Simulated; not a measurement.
## ZnP2O6 (C2/c): V_O (site 1), q = +1

One charge state (+1) of a vacancy in ZnP2O6 (C2/c), run in a cell of 72 host atoms with 1 O taken out.

Calculated with an electronic-structure code; plane-wave PAW DFT, PBEsol; relaxation and single points of a defect supercell at fixed charge in a uniform background.

### Step 1. Starting point

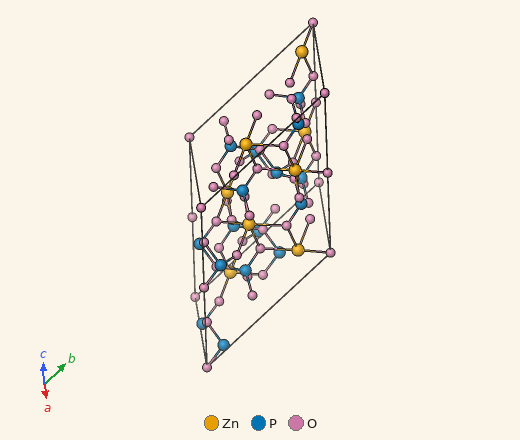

Start, viewed slightly off an axis; zinc orange, phosphorus blue, oxygen pink. Bonds to atoms that aren't drawn are left out. Some periodic images of atoms are drawn too.

The cell holds 71 atoms: 8 Zn, 16 P and 47 O. Its edges and angles: a = 10.196 Å, b = 9.464 Å, c = 13.214 Å, α = 50.2°, β = 61.9°, γ = 84.4°. It derives from ZnP2O6 (space group C2/c). Nearest the centre at fractional (0.479, 0.676, 0.447): P13 at 1.51 Å, Zn6 at 2.04 Å, Zn3 at 2.22 Å, O50 at 2.54 Å, O61 at 2.55 Å, O29 at 2.59 Å, O67 at 2.75 Å, O69 at 2.81 Å. The cell carries charge +1.

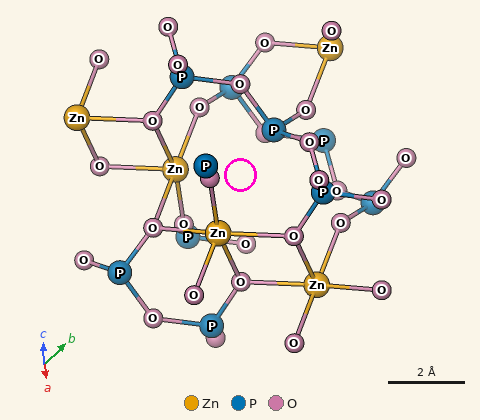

The atoms within 5 Å of the centre. A ring marks the centre wherever it is empty. Bonds to atoms that aren't drawn are left out.

Known beforehand: the electronic dielectric constant, (2.92, 3.00, 2.95), and the static one, principal values (6.01, 7.97, 7.97), from a response run on this crystal (DFPT, PBEsol) at that run's own cell.

The cell's shortest repeat is 9.5 Å.

The total moment is held at 1 μB.

### Step 2. Relaxing the atoms, PBEsol

Each atom starts 0.05 Å or so off its site in a random direction. Forces are taken at one point at (¼, ¼, ¼). The cell holds 1 electron fewer than the neutral one, with a uniform background that keeps it neutral on the whole. The electron count is odd, so at least one spin is unpaired; this run locks the moment at 1 μB.

Contents of qp1_M1.relax/input.yaml:

```yaml
crystal:
  lattice:
    - [-1.57311879, 8.88955154, 4.73855647]
    - [8.20324943, 0.0, 4.7203215]
    - [9.77636822, 8.88955154, -0.01823498]
  atoms:
    - { symbol: Zn, position: [0.18413438, 0.06586562, 0.43413438] }
    - { symbol: Zn, position: [0.18413438, 0.06586562, 0.93413438] }
    - { symbol: Zn, position: [0.68413438, 0.56586562, 0.43413438] }
    - { symbol: Zn, position: [0.68413438, 0.56586562, 0.93413438] }
    - { symbol: Zn, position: [0.31586562, 0.43413438, 0.06586562] }
    - { symbol: Zn, position: [0.31586562, 0.43413438, 0.56586562] }
    - { symbol: Zn, position: [0.81586562, 0.93413438, 0.06586562] }
    - { symbol: Zn, position: [0.81586562, 0.93413438, 0.56586562] }
    - { symbol: P, position: [0.21996012, 0.02428816, 0.1899619] }
    - { symbol: P, position: [0.21996012, 0.02428816, 0.6899619] }
    - { symbol: P, position: [0.71996012, 0.52428816, 0.1899619] }
    - { symbol: P, position: [0.71996012, 0.52428816, 0.6899619] }
    - { symbol: P, position: [0.4399619, 0.81578982, 0.46996012] }
    - { symbol: P, position: [0.4399619, 0.81578982, 0.96996012] }
    - { symbol: P, position: [0.9399619, 0.31578982, 0.46996012] }
    - { symbol: P, position: [0.9399619, 0.31578982, 0.96996012] }
    - { symbol: P, position: [0.28003988, 0.47571184, 0.3100381] }
    - { symbol: P, position: [0.28003988, 0.47571184, 0.8100381] }
    - { symbol: P, position: [0.78003988, 0.97571184, 0.3100381] }
    - { symbol: P, position: [0.78003988, 0.97571184, 0.8100381] }
    - { symbol: P, position: [0.0600381, 0.68421018, 0.03003988] }
    - { symbol: P, position: [0.0600381, 0.68421018, 0.53003988] }
    - { symbol: P, position: [0.5600381, 0.18421018, 0.03003988] }
    - { symbol: P, position: [0.5600381, 0.18421018, 0.53003988] }
    - { symbol: O, position: [0.14922367, 0.0433204, 0.10707653] }
    - { symbol: O, position: [0.14922367, 0.0433204, 0.60707653] }
    - { symbol: O, position: [0.64922367, 0.5433204, 0.10707653] }
    - { symbol: O, position: [0.64922367, 0.5433204, 0.60707653] }
    - { symbol: O, position: [0.35707653, 0.95037941, 0.39922367] }
    - { symbol: O, position: [0.35707653, 0.95037941, 0.89922367] }
    - { symbol: O, position: [0.85707653, 0.45037941, 0.39922367] }
    - { symbol: O, position: [0.85707653, 0.45037941, 0.89922367] }
    - { symbol: O, position: [0.35077633, 0.4566796, 0.39292347] }
    - { symbol: O, position: [0.35077633, 0.4566796, 0.89292347] }
    - { symbol: O, position: [0.85077633, 0.9566796, 0.39292347] }
    - { symbol: O, position: [0.85077633, 0.9566796, 0.89292347] }
    - { symbol: O, position: [0.14292347, 0.54962059, 0.10077633] }
    - { symbol: O, position: [0.14292347, 0.54962059, 0.60077633] }
    - { symbol: O, position: [0.64292347, 0.04962059, 0.10077633] }
    - { symbol: O, position: [0.64292347, 0.04962059, 0.60077633] }
    - { symbol: O, position: [0.19737734, 0.14712822, 0.22947684] }
    - { symbol: O, position: [0.19737734, 0.14712822, 0.72947684] }
    - { symbol: O, position: [0.69737734, 0.64712822, 0.22947684] }
    - { symbol: O, position: [0.69737734, 0.64712822, 0.72947684] }
    - { symbol: O, position: [0.47947684, 0.6760176, 0.44737734] }
    - { symbol: O, position: [0.47947684, 0.6760176, 0.94737734] }
    - { symbol: O, position: [0.97947684, 0.1760176, 0.44737734] }
    - { symbol: O, position: [0.97947684, 0.1760176, 0.94737734] }
    - { symbol: O, position: [0.09663666, 0.44198595, 0.40989306] }
    - { symbol: O, position: [0.09663666, 0.44198595, 0.90989306] }
    - { symbol: O, position: [0.59663666, 0.94198595, 0.40989306] }
    - { symbol: O, position: [0.59663666, 0.94198595, 0.90989306] }
    - { symbol: O, position: [0.15989306, 0.80148433, 0.34663666] }
    - { symbol: O, position: [0.15989306, 0.80148433, 0.84663666] }
    - { symbol: O, position: [0.65989306, 0.30148433, 0.34663666] }
    - { symbol: O, position: [0.65989306, 0.30148433, 0.84663666] }
    - { symbol: O, position: [0.40336334, 0.05801405, 0.09010694] }
    - { symbol: O, position: [0.40336334, 0.05801405, 0.59010694] }
    - { symbol: O, position: [0.90336334, 0.55801405, 0.09010694] }
    - { symbol: O, position: [0.90336334, 0.55801405, 0.59010694] }
    - { symbol: O, position: [0.34010694, 0.69851567, 0.15336334] }
    - { symbol: O, position: [0.34010694, 0.69851567, 0.65336334] }
    - { symbol: O, position: [0.84010694, 0.19851567, 0.15336334] }
    - { symbol: O, position: [0.84010694, 0.19851567, 0.65336334] }
    - { symbol: O, position: [0.02052316, 0.8239824, 0.05262266] }
    - { symbol: O, position: [0.02052316, 0.8239824, 0.55262266] }
    - { symbol: O, position: [0.52052316, 0.3239824, 0.05262266] }
    - { symbol: O, position: [0.52052316, 0.3239824, 0.55262266] }
    - { symbol: O, position: [0.30262266, 0.35287178, 0.27052316] }
    - { symbol: O, position: [0.30262266, 0.35287178, 0.77052316] }
    - { symbol: O, position: [0.80262266, 0.85287178, 0.27052316] }
    - { symbol: O, position: [0.80262266, 0.85287178, 0.77052316] }
  supercell: [1, 1, 1]
  defects: [{ vacancy: 44 }]
total_charge: 1
basis:
  ecutwfc: 420
  xc_grid: 2
hamiltonian:
  xc: pbesol
kpoints:
  mp_grid: { grid: [1, 1, 1], shift: [0.25, 0.25, 0.25] }
magnetization:
  spin_polarized: true
  initial_magnetization: 1
  spin_locking: { lock_magnetization: hard }
scf:
  occupations: { method: fixed }
  max_iter: 100
output:
  forces: true
  charged_corrections:
    epsilon: [2.92, 3.0, 2.95]
    static_epsilon: [[6.07, 0.0, -0.33], [0.0, 7.97, 0.0], [-0.33, 0.0, 7.91]]
relax:
  f_tol: 0.02
  max_steps: 80
  random_displacement: { amplitude: 0.05, seed: 1270 }
checkpoint:
  write: "../qp1_M1.relax.run"
  compress: false
  write_wavefunctions: true
  write_every: 100000
```

The run is started by

```
> dft run input.yaml --threads 4 --pin off --max-ram 7536MiB --backend cpu --events-out ev --progress --plain --runs-dir out
```

Numbers of over 12 decimals in the logs are rounded to 6 here.

What it wrote:

```text
[... repeated set-up lines and file paths are left out, and long positions are rounded to six places ...]
Engine: dft, aarch64-unknown-linux-gnu
Pseudopotentials: kind: paw
Pseudopotential: Zn, paw, valence charge 12, recommended cutoff 420 eV (normal), Zn.paw
Pseudopotential: P, paw, valence charge 5, recommended cutoff 420 eV (normal), P.paw
Pseudopotential: O, paw, valence charge 6, recommended cutoff 420 eV (normal), O.paw
Functional definition: PBEsol
  exchange = pbesol_x
  correlation = pbesol_c
Crystal: 71 atoms, lattice volume = 823.122 Å³
Basis set: ecut = 420 eV, 16069 PW (Γ), exchange–correlation on 144×128×180 points (8 copies of the dense FFT grid, shifted against one another)
Bands: 300, of which v1, the nominal top of the filled ones, is band 229 counted from 1 (228 counted from 0)
Symmetry: 1 space group operations
k-points: 1
Non-local potential: Zn, projectors of the file, l = 0: 2, l = 1: 2, l = 2: 3, l = 3: 1
Non-local potential: P, projectors of the file, l = 0: 2, l = 1: 2, l = 2: 2
Non-local potential: O, projectors of the file, l = 0: 2, l = 1: 2, l = 2: 1
PAW form: soft (Blöchl's): semilocal exchange-correlation on the pseudo side does not see the compensation charge
PAW frozen core: Zn, regenerated for the run's functional, and the local potential with it (the file was generated under x = pbe(κ = 0.804, μ = 0.219515), c = pbe(β = 0.066725))
PAW frozen core: P, regenerated for the run's functional, and the local potential with it (the file was generated under x = pbe(κ = 0.804, μ = 0.219515), c = pbe(β = 0.066725))
PAW frozen core: O, regenerated for the run's functional, and the local potential with it (the file was generated under x = pbe(κ = 0.804, μ = 0.219515), c = pbe(β = 0.066725))
PAW one-centre angular grid: Zn, 590 points (default); XC on 64 Gauss nodes
PAW one-centre angular grid: P, 110 points (default); XC on 64 Gauss nodes
PAW one-centre angular grid: O, 110 points (default); XC on 64 Gauss nodes
Initial density: superposition of atomic densities (chi_scale 0.1, normalization cell, long waves kept (reshape's long-wave potential 0.63 eV rms))
Starting moments: Σ|m| = 1 μB on 71 of 71 sites
Initial wavefunctions: pseudopotential atomic-orbital guess
Functional: x = pbesol(κ = 0.804, μ = 0.123457), c = pbesol(β = 0.046)
SCF iter   1: F=—  HF=-64519.555401 eV  |F-HF|=—  |Δ(HF+E_count)|=         —  Δρ=6.55e-2 (↑6.40e-2 ↓6.55e-2)  dr2=1.32e2  dr2_m=1.64e-1  M=1.000 μB ∫|m|=1.044 μB  β_m=0.30  ethr=3.10e-3  ⟨swp⟩=5.0  Hψ=2066  notcnv=0  defer=136
preconditioner: auto → Resta (q_TF=auto, 2.473 Å⁻¹)  ε∞=3.5  [insulator: Δε(μ)=0.832 eV  Ē_g=17.364 eV  n_scr=192 (ndim 8)  ℏωp=27.7 eV  f_vac=0.063  ε∞_Penn≈3.5]
spin=Collinear: Resta preconditioning applied to the charge; magnetization (m = ρ↑ − ρ↓) channel mixes plain (no charge-response kernel on spin).
SCF iter   2: F=—  HF=-64489.003249 eV  |F-HF|=—  |Δ(HF+E_count)|=    3.06e1  Δρ=3.52e-2 (↑3.45e-2 ↓3.52e-2)  dr2=4.04e1  dr2_m=9.66e-2  M=1.000 μB ∫|m|=1.035 μB  β_m=0.44  ethr=3.10e-3  ⟨swp⟩=3.0  Hψ=1064  notcnv=0  defer=139
SCF iter   3: F=—  HF=-64476.779822 eV  |F-HF|=—  |Δ(HF+E_count)|=    1.22e1  Δρ=1.22e-2 (↑1.22e-2 ↓1.22e-2)  dr2=3.94e0  dr2_m=1.81e-2  M=1.000 μB ∫|m|=1.135 μB  β_m=0.59  ethr=3.10e-3  ⟨swp⟩=3.5  Hψ=966  notcnv=0  defer=138
SCF iter   4: F=—  HF=-64475.615154 eV  |F-HF|=—  |Δ(HF+E_count)|=    1.16e0  Δρ=3.36e-3 (↑3.02e-3 ↓3.36e-3)  dr2=2.59e-1  dr2_m=2.44e-3  M=1.000 μB ∫|m|=1.056 μB  β_m=0.72  ethr=8.61e-4  ⟨swp⟩=3.0  Hψ=883  notcnv=0  defer=139
SCF iter   5: F=—  HF=-64475.681799 eV  |F-HF|=—  |Δ(HF+E_count)|=   6.66e-2  Δρ=1.73e-3 (↑1.55e-3 ↓1.73e-3)  dr2=7.14e-2  dr2_m=2.44e-4  M=1.000 μB ∫|m|=1.056 μB  β_m=0.70  ethr=5.66e-5  ⟨swp⟩=3.0  Hψ=983  notcnv=0  defer=139
SCF iter   6: F=—  HF=-64475.672754 eV  |F-HF|=—  |Δ(HF+E_count)|=   9.04e-3  Δρ=6.03e-4 (↑5.44e-4 ↓6.03e-4)  dr2=8.89e-3  dr2_m=4.91e-5  M=1.000 μB ∫|m|=1.056 μB  β_m=0.72  ethr=1.56e-5  ⟨swp⟩=3.0  Hψ=1032  notcnv=0  defer=139
SCF iter   7: F=—  HF=-64475.674299 eV  |F-HF|=—  |Δ(HF+E_count)|=   1.54e-3  Δρ=2.47e-4 (↑2.37e-4 ↓2.47e-4)  dr2=1.65e-3  dr2_m=6.32e-6  M=1.000 μB ∫|m|=1.054 μB  β_m=0.74  ethr=1.95e-6  ⟨swp⟩=2.5  Hψ=943  notcnv=0  defer=139
SCF iter   8: F=—  HF=-64475.675283 eV  |F-HF|=—  |Δ(HF+E_count)|=   9.84e-4  Δρ=1.15e-4 (↑1.15e-4 ↓1.15e-4)  dr2=4.40e-4  dr2_m=7.98e-7  M=1.000 μB ∫|m|=1.052 μB  β_m=0.76  ethr=3.61e-7  ⟨swp⟩=2.0  Hψ=926  notcnv=0  defer=139
SCF iter   9: F=—  HF=-64475.675625 eV  |F-HF|=—  |Δ(HF+E_count)|=   3.42e-4  Δρ=5.55e-5 (↑5.01e-5 ↓5.55e-5)  dr2=7.91e-5  dr2_m=2.91e-7  M=1.000 μB ∫|m|=1.052 μB  β_m=0.69  ethr=9.63e-8  ⟨swp⟩=3.0  Hψ=996  notcnv=0  defer=139
SCF iter  10: F=—  HF=-64475.675658 eV  |F-HF|=—  |Δ(HF+E_count)|=   3.23e-5  Δρ=2.41e-5 (↑1.87e-5 ↓2.41e-5)  dr2=1.34e-5  dr2_m=1.70e-7  M=1.000 μB ∫|m|=1.052 μB  β_m=0.67  ethr=1.73e-8  ⟨swp⟩=3.0  Hψ=1026  notcnv=0  defer=139
SCF iter  11: F=-64475.675672 eV  HF=-64475.675669 eV  |F-HF|=3.93e-6  |Δ(HF+E_count)|=   1.09e-5  Δρ=9.21e-6 (↑9.21e-6 ↓8.24e-6)  dr2=2.57e-6  dr2_m=2.98e-8  M=1.000 μB ∫|m|=1.052 μB  ethr=2.19e-9  ⟨swp⟩=4.0  Hψ=1825  notcnv=0
SCF 1 converged in 11 iterations: F = -64475.675672 eV  dr2 = 2.57e-6
[...]
relax step   4: F+E_penalty+E_count = -64478.66290766 eV  Δ(F+E_penalty+E_count) = -8.793e-3 eV  max|allowed force component| = 1.530e0 eV/Å  Δτ_max = 0.2000 Å  (7 SCF iters, dr2 threshold 1.00e-4 eV, accepted)
relax step   5: F+E_penalty+E_count = -64478.69708329 eV  Δ(F+E_penalty+E_count) = -3.418e-2 eV  max|allowed force component| = 8.003e-1 eV/Å  Δτ_max = 0.1915 Å  (7 SCF iters, dr2 threshold 1.00e-4 eV, accepted)
relax step   6: F+E_penalty+E_count = -64478.78930888 eV  Δ(F+E_penalty+E_count) = -9.223e-2 eV  max|allowed force component| = 2.948e-1 eV/Å  Δτ_max = 0.1396 Å  (7 SCF iters, dr2 threshold 1.00e-4 eV, accepted)
relax step   7: F+E_penalty+E_count = -64478.82669658 eV  Δ(F+E_penalty+E_count) = -3.739e-2 eV  max|allowed force component| = 5.255e-2 eV/Å  Δτ_max = 0.0346 Å  (6 SCF iters, dr2 threshold 1.18e-5 eV, accepted)
[...]
relax step   8: F+E_penalty+E_count = -64478.82841484 eV  Δ(F+E_penalty+E_count) = -1.718e-3 eV  max|allowed force component| = 1.833e-2 eV/Å  Δτ_max = 0.0167 Å  (8 SCF iters, accepted)
NSCF: frozen V_eff on 1 k-points
the band table was solved once a step of the walk had ended and its energy, with any forces and stress, was formed, with the checks that follow a solve (2886 applications of the Hamiltonian). They found nothing against the state; [...]
SCF converged after 8 iterations
Stability checked in part: among states of this total moment the steps that led to this state did not find it unstable. No probe was made; neither looks for a lower state of another moment (fixed_total_moment; see scf.lower_state_search)
Magnetization: 1.0000 μB (229.0000 up, 228.0000 down)
Absolute magnetization: 1.0489 μB (∫|ρ↑−ρ↓|, with the PAW one-centre terms)
Spin contamination: 0.0017 ħ² per cell (⟨S²⟩ above its minimum at these occupations)
Per-site moments (μB) at R_I (Å): [(0.013130, 0.830472), (2.753866524671651e-5, 0.817598), (0.0019822, 0.789889), [... 68 left out ...]
Free energy (F): -64478.828415 eV
Harris-Foulkes:  -64478.828415 eV  (|F-HF|=7.64e-10)
Internal energy: -64478.828415 eV  (E = F + TS)
E sigma→0 (E₀):  -64478.828415 eV
Fermi energy:    4.569423 (↑ 4.569423, ↓ 4.230555) eV
--- Per-component energies (eV) ---
  E_band       = -1178.090175
  E_kinetic    = 10598.187690
  E_local      = -38187.975151  (includes V_loc(G=0)·N_el)
  E_nonlocal   = 7755.506311
  E_hartree    = 14774.733988
  E_xc         = -5489.268593
  E_vxc        = -5790.634511  (∫ρ·V_xc dr)
  E_paw        = -30438.382221  (= ΣΔE_a)
  E_vpaw       = -5102.758683  (= ΣTr[D̂ρ^β])
  E_aug_tail   = 0.114433  (compensation charges beyond the density's cutoff)
  E_ewald      = -23500.519780
  E_core_change = 8.774908  (= ΣΔE_core)
  E_smearing   = -0.000000  (= −TS)
  E_closure    = -0.000000  (closes the sum)
  E_deformation_potential = 12.681228  (in the stress; not in F)
  Σ components = -64478.828415   (vs F -64478.828415, Δ=0.00e0)
--- Forces (eV/Å), atoms counted from 1 ---
  atom   1  Zn     0.00943791    -0.01290752     0.00148349
  atom   2  Zn    -0.00379231     0.01030654    -0.01251667
  atom   3  Zn     0.00667374    -0.00526222    -0.00666660
  [... 2 atoms left out ...]
  atom   6  Zn     0.01240834     0.00240499     0.00817372
  [... 6 atoms left out ...]
  atom  13  P     -0.01712502     0.01543896     0.00754092
  [... 15 atoms left out ...]
  atom  29  O     -0.00287678     0.00248297     0.00037201
  [... 13 atoms left out ...]
  atom  43  O      0.00534758     0.01122106    -0.00299907
  [... 6 atoms left out ...]
  atom  50  O      0.00144923    -0.00262961    -0.00041941
  [... 10 atoms left out ...]
  atom  61  O     -0.00055166     0.00269319    -0.00562930
  [... 5 atoms left out ...]
  atom  67  O     -0.00095744     0.00822191    -0.00153798
  [... 1 atom left out ...]
  atom  69  O      0.00488993     0.00398477     0.00320786
  atom  70  O     -0.00187903    -0.00258307     0.00037753
  [... 1 atom left out ...]
  max |Σ_I F_I| component: 5.06e-5 eV/Å
--- Charged-cell corrections in eV (Makov–Payne, q = +1.000 e, ε = [[6.070, 0.000, -0.330], [0.000, 7.970, 0.000], [-0.330, 0.000, 7.910]]) ---
  F (periodic)     = -64478.828415  (uncorrected; the corrections below are reported, never added to it)
  E_corr1          = +0.301573  (monopole, q²α_M/2ε̄L, of the cell on which ε is isotropic)
  F Makov-Payne    = -64478.526841  (F + E_corr1; no measured alignment; for a localised charge, not one spread in a band: unchecked)
  no potential alignment in this run, which stands beside a crystal: run the host's input off dft write-host-input, and read the two finished runs by dft place-levels (neither reads a slab, a wire or a sheet, whose cell leaves a vacuum)
--- Band table (eV) ---
  k-point 0 ↑: bands = ["-17.4472", "-17.3190", "-17.2522", "-17.1849", [... 292 left out ...] "15.2352", "15.2886", "15.3059", "15.3990"]
  k-point 0 ↓: bands = ["-17.3985", "-17.3079", "-17.2477", "-17.1804", [... 292 left out ...] "15.2511", "15.3032", "15.3171", "15.4122"]
--- Relaxed structure (8 steps of the walk, 8 accepted, 0 SCFs on fresh bases) ---
  F+E_penalty+E_count = -64478.82841484 eV   max|allowed force component| = 1.833e-2 eV/Å
  atoms:
    - { symbol: Zn, position: [0.176787, 0.072634, 0.432088] }
    - { symbol: Zn, position: [0.181138, 0.061519, 0.936596] }
    - { symbol: Zn, position: [0.702339, 0.557609, 0.432274] }
    [... 2 atoms left out ...]
    - { symbol: Zn, position: [0.299624, 0.411656, 0.578370] }
    [... 6 atoms left out ...]
    - { symbol: P, position: [0.436645, 0.832310, 0.469698] }
    [... 15 atoms left out ...]
    - { symbol: O, position: [0.360311, 0.970011, 0.390762] }
    [... 13 atoms left out ...]
    - { symbol: O, position: [0.694732, 0.647196, 0.232817] }
    [... 6 atoms left out ...]
    - { symbol: O, position: [0.594685, 0.945325, 0.417599] }
    [... 10 atoms left out ...]
    - { symbol: O, position: [0.332578, 0.703859, 0.653864] }
    [... 5 atoms left out ...]
    - { symbol: O, position: [0.517373, 0.334728, 0.549648] }
    [... 1 atom left out ...]
    - { symbol: O, position: [0.303530, 0.364029, 0.758299] }
    - { symbol: O, position: [0.784902, 0.846571, 0.279899] }
    [... 1 atom left out ...]
```

Elapsed: 2.7 min, on 4 threads of Arm Neoverse V2, shared host; peak memory 2.8 GiB; 11 min of CPU time.

Step by step:

```
step  energy less that of the first step (eV)  largest force component (eV/Å)
   1                                   0.0000                          4.9387
   2                                  -1.8144                          2.8848
   3                                  -2.9784                          1.3244
   4                                  -2.9872                          1.5303
   5                                  -3.0214                          0.8003
   6                                  -3.1136                          0.2948
   7                                  -3.1510                          0.0526
   8                                  -3.1527                          0.0183
```

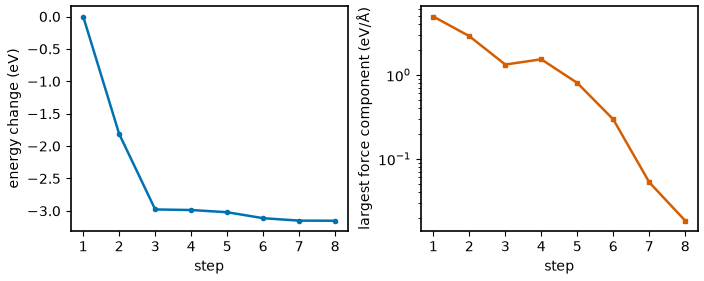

Energy and largest force along the relaxation.

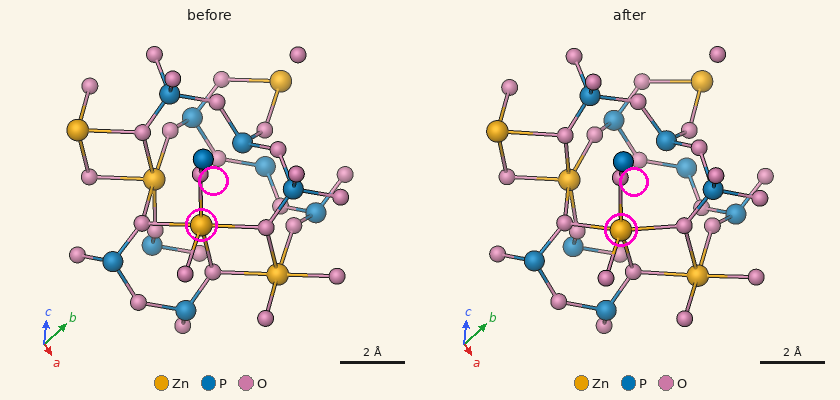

Before and after: the atoms that start within 5 Å of the centre. Zn3, which moves most, is ringed if it is among them. A ring with no atom in it marks the empty centre. Bonds to atoms that aren't drawn are left out.

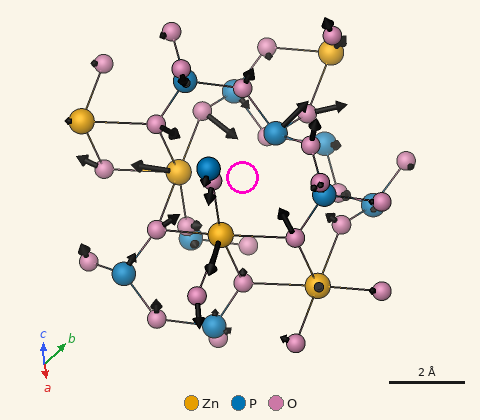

Displacements in the relaxation from the typed sites near the centre, exaggerated, the mean shift taken out; the longest in the cell stands for 0.20 Å. A ring marks the centre wherever it is empty. Bonds to atoms that aren't drawn are left out.

The atoms that moved most (Å, from the sites as typed, ahead of the random displacement, the mean shift of all atoms taken out):

```
atom      dx      dy      dz  length
 Zn3  -0.118   0.152   0.052   0.199
 Zn6  -0.040  -0.027  -0.178   0.184
 O38  -0.045   0.016   0.160   0.167
 P13   0.135  -0.025   0.067   0.153
 O70   0.065  -0.068  -0.109   0.143
 O29   0.070  -0.040   0.113   0.139
 O50   0.103   0.058   0.011   0.118
 O69  -0.032  -0.094   0.062   0.117
```

The largest force component ends at 0.0183 eV/Å, within the tolerance of 0.02 eV/Å. The energy fell by 3.15 eV, counted from the randomly displaced start.

Neighbours of the ideal centre at the end:

```csv
atom,distance (Å)
P13,1.666
Zn6,2.231
Zn3,2.412
O61,2.597
O50,2.626
O67,2.658
O70,2.666
O29,2.703
O69,2.713
```

(Continued in part 2 of 2.)

[Logs are printed without paths, hosts, clocks, repeated set-up lines and the standing remarks that a program may print on its own settings, such as how far it seeks lower states.]

[Hosts, paths, dates, database ids (printed as entryN), source tags and the programs' standing remarks are cut or masked in the printed files.]

[A defect's name tells the site on which it was built; relaxed atoms can leave that site.]

[For some hosts the program warned that the k-mesh of the response run may be too coarse for force constants and the static dielectric constant; such warnings are not shown here.]
